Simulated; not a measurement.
# Si3N4 (P6_3/m): Nb_Si, q = 0, part 2 of 2

Wanted: the geometry of Nb_Si at charge 0 in Si3N4 (P6_3/m), and the states that it brings. We take a cell of 126 host atoms with 1 Si taken out and 1 Nb put in.

Plane-wave PAW DFT, PBEsol; relaxation and single points of a defect supercell.

So far: Starting point; Relaxation, PBEsol.

## (2) Relaxation, PBEsol (continued)

Level of this step: plane-wave PAW DFT, PBEsol; relaxation of all atoms of a defect supercell; PAW set soft_1.

Step by step:

| step | energy less that of the first step (eV) | largest force component (eV/Å) |
| --- | --- | --- |
| 1 | 0.0000 | 6.8632 |
| 2 | -5.2073 | 1.9650 |
| 3 | -6.8668 | 1.0491 |
| 4 | -6.9607 | 0.4641 |
| 5 | -6.9828 | 0.3044 |
| 6 | -6.9909 | 0.0469 |
| 7 | -6.9914 | 0.0172 |

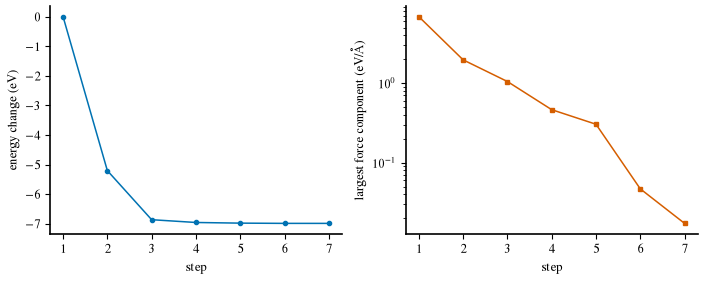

Energy and largest force along the relaxation.

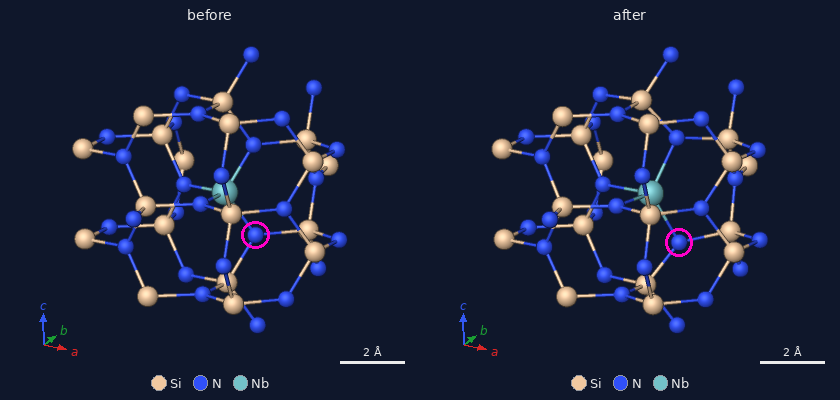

Before and after: the atoms that start within 5 Å of the centre. N71, which moves most, is ringed if it is among them.

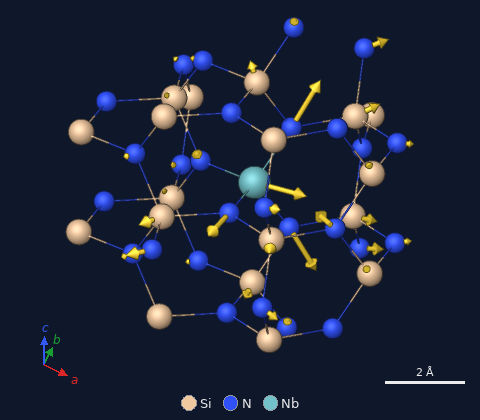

Displacements in the relaxation from the typed sites near the centre, exaggerated; the longest in the cell stands for 0.27 Å.

The atoms that moved most (Å, from the sites as typed, ahead of the random displacement):

| atom | dx | dy | dz | length |
| --- | --- | --- | --- | --- |
| N71 | 0.012 | 0.127 | -0.233 | 0.266 |
| N113 | 0.011 | 0.126 | 0.233 | 0.265 |
| Nb44 | 0.160 | 0.173 | -0.001 | 0.236 |
| N62 | 0.180 | -0.146 | 0.001 | 0.232 |
| N83 | -0.155 | -0.040 | 0.000 | 0.160 |
| N76 | 0.021 | -0.108 | 0.000 | 0.111 |
| Si52 | 0.039 | -0.091 | 0.000 | 0.100 |
| N35 | -0.008 | 0.093 | -0.021 | 0.095 |

The largest force component ends at 0.0172 eV/Å, within the tolerance of 0.02 eV/Å. The energy fell by 6.99 eV, counted from the randomly displaced start.

Neighbours of Nb44 at the end:

| atom | distance (Å) |
| --- | --- |
| N71 | 1.924 |
| N113 | 1.924 |
| N62 | 1.958 |
| N67 | 2.024 |
| N83 | 2.718 |
| Si56 | 2.960 |
| Si2 | 2.985 |
| Si86 | 2.986 |
| Si89 | 3.015 |
| Si47 | 3.015 |

## (3) Single point

The relaxed structure is kept and the sampling changed to a 2×2×2 shifted mesh. This run also reports how far each state near the gap is spread, and the spin density at the nuclei.

The sampling is now a 2×2×2 shifted mesh.

File q0_M1.point/input.yaml:

```yaml
crystal:
  checkpoint: "../q0_M1.relax.run"
  host: checkpoint
basis:
  ecutwfc: 420
  xc_grid: 2
hamiltonian:
  xc: pbesol
  pseudopotentials: { kind: paw, paw: { folder: soft_1 }, xc_functional: pbe }
kpoints:
  mp_grid: { grid: [2, 2, 2], shift: [0.5, 0.5, 0.5] }
magnetization:
  spin_polarized: true
  initial_magnetization: 1
  spin_locking: { lock_magnetization: hard }
scf:
  occupations: { method: fermi_dirac, width: 0.01 }
  max_iter: 100
output:
  forces: true
  eigenvalues: true
  charged_corrections:
    epsilon: [4.29, 4.29, 4.37]
    static_epsilon: [8.29, 8.29, 8.25]
    defect_position: [0.352834, 0.473222, 0.583333]
  eigenstates: { localisation: true }
  populations: true
  efg: {}
  band_densities: [{ bands: [v1, v1] }, { bands: [c1, c1] }]
  write_density: true
  write_potential: true
  volumetric_format: npy
checkpoint:
  read: "../q0_M1.relax.run"
  write: "../q0_M1.point.run"
  compress: false
  write_wavefunctions: false
  write_every: 100000
```

Started as:

```console
$ dft run input.yaml --threads 4 --pin off --max-ram 15073MiB --backend cpu --events-out ev --progress --plain --runs-dir out
```

Numbers of over 12 decimals in the logs are rounded to 6 here.

The program printed:

```text
[...]
crystal.checkpoint: the structure is that of <dir>, a `relax` run, at its step 7: its result, under pbesol at a charge of 0 e; 126 atoms read, 1 with a starting moment; crystal.structure_sha256 for this input is
Nb: output.efg is read without spin–orbit coupling, which moves field gradients at and beside such atoms by some per cent and up to a factor of two; PAW files take it under magnetization.noncollinear and magnetization.spin_orbit
[...]
Crystal: 126 atoms, lattice volume = 1318.628 Å³
Basis set: ecut = 420 eV, 25805 PW (Γ), exchange–correlation on 180×180×120 points (8 copies of the dense FFT grid, shifted against one another)
Bands: 419, of which v1, the nominal top of the filled ones, is band 293 counted from 1 (292 counted from 0)
Symmetry: 1 space group operations
[...]
k-points: 4 of 8 (time reversal used)
[...]
Stability of the state it starts from, as read at its close in the collinear treatment: not read negative (Ritz values of 1 − χ₀K, real part plus size of imaginary part, from 1.1 to 1.6, by its mixing steps under no symmetry); [...]
Starting moments: Σ|m| = 1 μB on 1 of 126 sites; this step starts from the density that it was given
[...]
iter 1 solved again at ethr=1.14e-7 eV; its pass at ethr=3.10e-3 eV (dr2=6.69e-4 eV) is discarded
[...]
SCF iter   5: F=-64835.291137 eV  HF=-64835.291137 eV  |F-HF|=2.62e-10  |Δ(HF+E_count)|=   2.98e-8  Δρ=4.36e-7 (↑4.36e-7 ↓4.20e-7)  dr2=1.33e-8  dr2_m=4.74e-11  M=1.000 μB ∫|m|=1.095 μB  ethr=6.17e-12  ⟨swp⟩=7.5  Hψ=16723  notcnv=0
SCF 1 converged in 5 iterations: F = -64835.291137 eV  dr2 = 1.33e-8
[...]
SCF converged after 5 iterations
Magnetization: 1.0000 μB (293.0000 up, 292.0000 down)
Absolute magnetization: 1.0969 μB (∫|ρ↑−ρ↓|, with the PAW one-centre terms)
[...]
Per-site moments (μB) at R_I (Å): [(4.293393628704765e-5, 0.712454), (0.00490183, 0.696913), (3.506653888473505e-5, 0.711292), [... 123 left out ...]
Free energy (F): -64835.291137 eV
[...]
Internal energy: -64835.291137 eV  (E = F + TS)
E sigma→0 (E₀):  -64835.291137 eV
Fermi energy:    10.926474 (↑ 10.926474, ↓ 9.797612) eV
[...]
--- Forces (eV/Å), atoms counted from 1 ---
  atom   1  Si     0.00030687    -0.00275498    -0.00040373
  atom   2  Si     0.00120289     0.00144121    -0.01086476
  [... 41 atoms left out ...]
  atom  44  Nb     0.00460545     0.01600036     0.00568596
  [... 4 atoms left out ...]
  atom  49  Si     0.00412883     0.00015274     0.00385849
  [... 12 atoms left out ...]
  atom  62  N      0.00758346    -0.00215559    -0.00253243
  [... 4 atoms left out ...]
  atom  67  N     -0.01119965    -0.01234903    -0.00197965
  [... 3 atoms left out ...]
  atom  71  N      0.00114919    -0.00136602     0.00467425
  [... 11 atoms left out ...]
  atom  83  N      0.01008095    -0.00932424     0.00193254
  [... 2 atoms left out ...]
  atom  86  Si     0.00232672     0.00232712     0.01191376
  [... 4 atoms left out ...]
  atom  91  Si     0.00438170     0.00140515    -0.00454118
  [... 21 atoms left out ...]
  atom 113  N      0.00288589    -0.00089659    -0.00873430
  [... 13 atoms left out ...]
  max |Σ_I F_I| component: 1.91e-5 eV/Å
--- PAW observables at the nuclei: V_zz in 10²¹ V/m², potentials from the cell's mean, atoms counted from 1 ---
  [... 2 lines on atoms farther from the defect left out ...]
  atom   2  Si V_zz =    -1.213205   η = 0.8232   by run symmetry: allowed
            electrostatic potential = -1360.278676 V   contact ρ = 12820.669570 e/Å³   contact ρ_s (e/Å³): all electrons +0.343786, valence +0.349459
  [... 82 lines on atoms farther from the defect left out ...]
  atom  44  Nb V_zz =    +8.923320   η = 0.4983   by run symmetry: allowed
[...]
atom  49  Si V_zz =    +1.197746   η = 0.6845   by run symmetry: allowed
[...]
atom  62  N  V_zz =    +2.255128   η = 0.5059   by run symmetry: allowed
[...]
atom  67  N  V_zz =    -3.211921   η = 0.8300   by run symmetry: allowed
[...]
atom  71  N  V_zz =    +2.361053   η = 0.3301   by run symmetry: allowed
[...]
atom  83  N  V_zz =    -3.433689   η = 0.0139   by run symmetry: allowed
[...]
atom  86  Si V_zz =    -1.212537   η = 0.8215   by run symmetry: allowed
[...]
atom  91  Si V_zz =    +1.197377   η = 0.6837   by run symmetry: allowed
[...]
atom 113  N  V_zz =    +2.359109   η = 0.3270   by run symmetry: allowed
[...]
--- Band table (eV; the first three rows and the last of 8) ---
[...]
[... further k-points left out ...]
--- Löwdin populations: 126 sites ---
  site symbol       q [e]    m [muB]
     0     Si      2.6432     0.0001
     1     Si      2.6670     0.0151
  [... 41 atoms left out ...]
    43     Nb     11.9597     0.7712
  [... 4 atoms left out ...]
    48     Si      2.6558     0.0048
  [... 12 atoms left out ...]
    61      N      5.8190     0.0000
  [... 4 atoms left out ...]
    66      N      5.8467     0.0453
  [... 3 atoms left out ...]
    70      N      5.7872    -0.0046
  [... 11 atoms left out ...]
    82      N      5.8802    -0.0037
  [... 2 atoms left out ...]
    85     Si      2.6669     0.0151
  [... 4 atoms left out ...]
    90     Si      2.6557     0.0048
  [... 21 atoms left out ...]
   112      N      5.7873    -0.0045
  [... 13 atoms left out ...]
  spilling = 0.013836 (of n_electrons = 585.000000)
--- Band densities, each state counted as filled ---
  window                                       electrons  max residual (eV)  cut levels
  bands: [v1, v1]                    1.000000 + 1.000000             2.2e-4           0
  bands: [c1, c1]                    1.000000 + 1.000000             1.8e-4           0
```

The job ended after 8.9 min (4 threads of Arm Neoverse V1, shared host; peak memory 10 GiB; 33 min of CPU time).

In the SCF lines HF is the Harris–Foulkes energy and dr2 the Hartree energy of the density residual, in eV; the loop may stop once dr2 is under the threshold and the program's other checks hold. Hψ counts applications of the Hamiltonian.

Under PBEsol at a 2×2×2 shifted mesh the largest force component on this structure is 0.02 eV/Å.

States next to the filling edge at the first k-point, on the run's own zero (eigenstates.tsv). The participation number counts the atoms that a state is spread over, of 126; bands count from 0.

| spin | band | energy (eV) | occupation | participation | largest share on | share |
| --- | --- | --- | --- | --- | --- | --- |
| down | 286 | 7.727 | 1.00 | 47.0 | N62 | 0.07 |
| down | 287 | 7.774 | 1.00 | 63.5 | N106 | 0.04 |
| down | 288 | 7.873 | 1.00 | 31.0 | N20 | 0.07 |
| down | 289 | 7.915 | 1.00 | 29.8 | N64 | 0.07 |
| down | 290 | 7.972 | 1.00 | 78.7 | N25 | 0.02 |
| down | 291 | 8.026 | 1.00 | 56.7 | N64 | 0.04 |
| down | 292 | 11.479 | 0.00 | 3.6 | Nb44 | 0.51 |
| down | 293 | 11.501 | 0.00 | 3.8 | Nb44 | 0.50 |
| down | 294 | 12.108 | 0.00 | 7.7 | Nb44 | 0.33 |
| down | 295 | 12.633 | 0.00 | 8.1 | Nb44 | 0.33 |
| down | 296 | 12.787 | 0.00 | 53.3 | Nb44 | 0.09 |
| up | 287 | 7.770 | 1.00 | 63.7 | N106 | 0.03 |
| up | 288 | 7.869 | 1.00 | 31.4 | N20 | 0.07 |
| up | 289 | 7.913 | 1.00 | 29.5 | N22 | 0.07 |
| up | 290 | 7.967 | 1.00 | 78.8 | N25 | 0.02 |
| up | 291 | 8.024 | 1.00 | 56.6 | N64 | 0.04 |
| up | 292 | 10.597 | 1.00 | 3.3 | Nb44 | 0.53 |
| up | 293 | 11.255 | 0.00 | 3.5 | Nb44 | 0.51 |
| up | 294 | 11.970 | 0.00 | 7.2 | Nb44 | 0.34 |
| up | 295 | 12.415 | 0.00 | 6.6 | Nb44 | 0.37 |
| up | 296 | 12.722 | 0.00 | 23.9 | Nb44 | 0.18 |
| up | 297 | 12.843 | 0.00 | 100.6 | Nb44 | 0.03 |

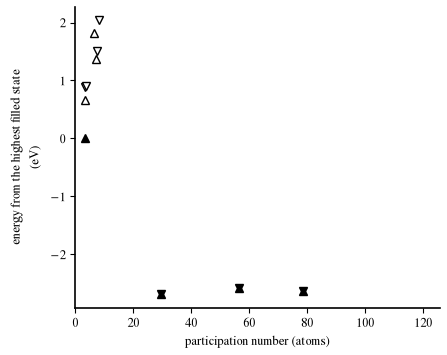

States next to the filling edge at the first k-point: energy against spread. Filled marks are occupied, open marks empty; triangles up and down are the spins.

Under PBEsol at the first k-point of a 2×2×2 shifted mesh, the highest filled state is spin up, spread over 3 of 126 atoms, and the lowest empty one, 0.66 eV above it, is spin up, spread over 3 of 126 atoms.

Löwdin populations of the atoms near the centre, and their excess over far atoms of the same element, which can also hold differences between inequivalent host sites (the log counts sites from 0):

| atom | distance from the centre (Å) | electrons | excess |
| --- | --- | --- | --- |
| Nb44 | 0.23 | 11.960 | - |
| N67 | 1.79 | 5.847 | -0.058 |
| N62 | 1.96 | 5.819 | -0.086 |
| N113 | 2.00 | 5.787 | -0.118 |
| N71 | 2.00 | 5.787 | -0.118 |
| N83 | 2.94 | 5.880 | -0.025 |
| Si2 | 2.97 | 2.667 | 0.024 |
| Si86 | 2.97 | 2.667 | 0.024 |

The largest moments in the atoms' spheres: Nb44 0.33, N67 0.02, N77 0.01, Si86 0.00, Si2 0.00, Si56 0.00 μB.

Isotropic hyperfine couplings from the contact spin densities (Fermi contact term with core polarisation, no dipolar part), the largest:

| atom | isotope | distance from the centre (Å) | contact spin density (e/Å³) | A (MHz) |
| --- | --- | --- | --- | --- |
| Nb44 | 93Nb | 0.23 | -1.19 | -193.6 |
| Si56 | 29Si | 3.09 | 0.350 | -46.0 |
| Si86 | 29Si | 2.97 | 0.344 | -45.3 |
| Si2 | 29Si | 2.97 | 0.344 | -45.3 |
| Si52 | 29Si | 3.10 | 0.240 | -31.6 |
| Si89 | 29Si | 3.15 | 0.143 | -18.8 |
| Si47 | 29Si | 3.15 | 0.142 | -18.8 |
| Si53 | 29Si | 4.67 | 0.119 | -15.7 |
| N77 | 14N | 3.31 | 0.129 | 6.2 |
| N62 | 14N | 1.96 | -0.0817 | -3.9 |

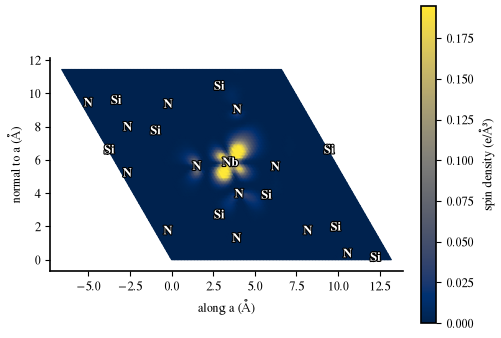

Spin density in the ab plane at fractional z = 0.583, through the centre, with atoms of Si and Nb and N within 0.45 Å of it.

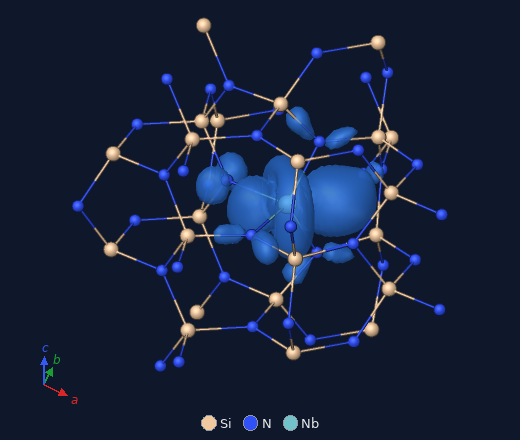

Surface of spin density = 0.015 e/Å³, which holds about 70 % of the integral of its size. Atoms within 5.5 Å of the centre are drawn.

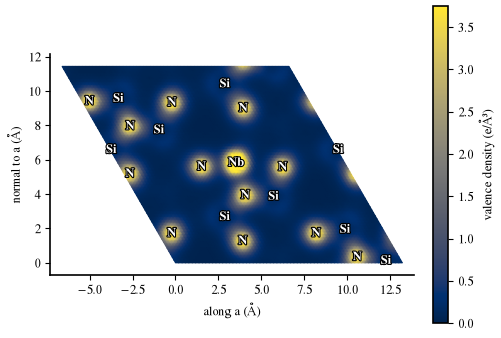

Valence density in the ab plane at fractional z = 0.583, through the centre, with atoms of Si and Nb and N within 0.45 Å of it. It is the smooth field of the valence electrons, not physical close to the nuclei.

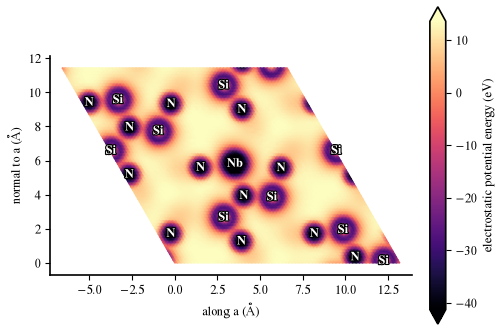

Electrostatic potential energy in the ab plane at fractional z = 0.583, through the centre, with atoms of Si and Nb and N within 0.45 Å of it. With pseudopotentials it is smooth inside the atoms' cores, unlike the true potential.

From the caveats of place-levels on the PBEsol run of this state at a 2×2×2 shifted mesh, each cut to its opening words:

- charge 0 (1 μB): flagged: stability check not made

## (4) What came out

| Item | Value |
| --- | --- |
| charge | 0 |
| total moment | 1.00 μB, locked in the input |
| energy gained in the first finished relaxation of this state as set up | 6.99 eV, from the randomly displaced start |
| largest displacement from the ideal sites | 0.27 Å |
| neighbours of Nb44 | N 1.92, N 1.92, N 1.96, N 2.02, N 2.72, Si 2.96, Si 2.99, Si 2.99, Si 3.02, Si 3.02 Å |
| move of Nb44 off its site | 0.24 Å |
| highest filled state at the first k-point | spin up, spread over 3 of 126 atoms |
| lowest empty state at the first k-point | 0.66 eV above it, spin up, spread over 3 of 126 atoms |
| largest contact hyperfine coupling | -194 MHz (93Nb, Nb44) |

**Reading.** At charge 0 the cell relaxes by 6.99 eV from its start (a figure that depends in part on that start) in its first finished relaxation; after the last one (PBEsol) atoms stand up to 0.27 Å from the ideal sites; at the first k-point the highest filled state is spread over 3 of 126 atoms and the lowest empty one lies 0.66 eV above it. place-levels (PBEsol) holds charge 0 at 1 μB, and puts (+1/0) at 1.99 eV and (0/−1) at 3.09 eV above the valence top, with a gap of 4.19 eV. The energy fell by 6.991 eV from the randomly displaced start; against the sites as typed, N71 ends farthest off, by 0.27 Å. What this leaves open: the images are only 8.7 Å apart; PBEsol makes the gap too small and tends to spread out bound carriers.

[Logs are printed without paths, hosts, clocks, repeated set-up lines and the standing remarks that a program may print on its own settings, such as how far it seeks lower states.]

[Hosts, paths, dates, database ids (printed as entryN), source tags and the programs' standing remarks are cut or masked in the printed files.]

[A defect's name tells the site on which it was built; relaxed atoms can leave that site.]

[For some hosts the program warned that the k-mesh of the response run may be too coarse for force constants and the static dielectric constant; such warnings are not shown here.]
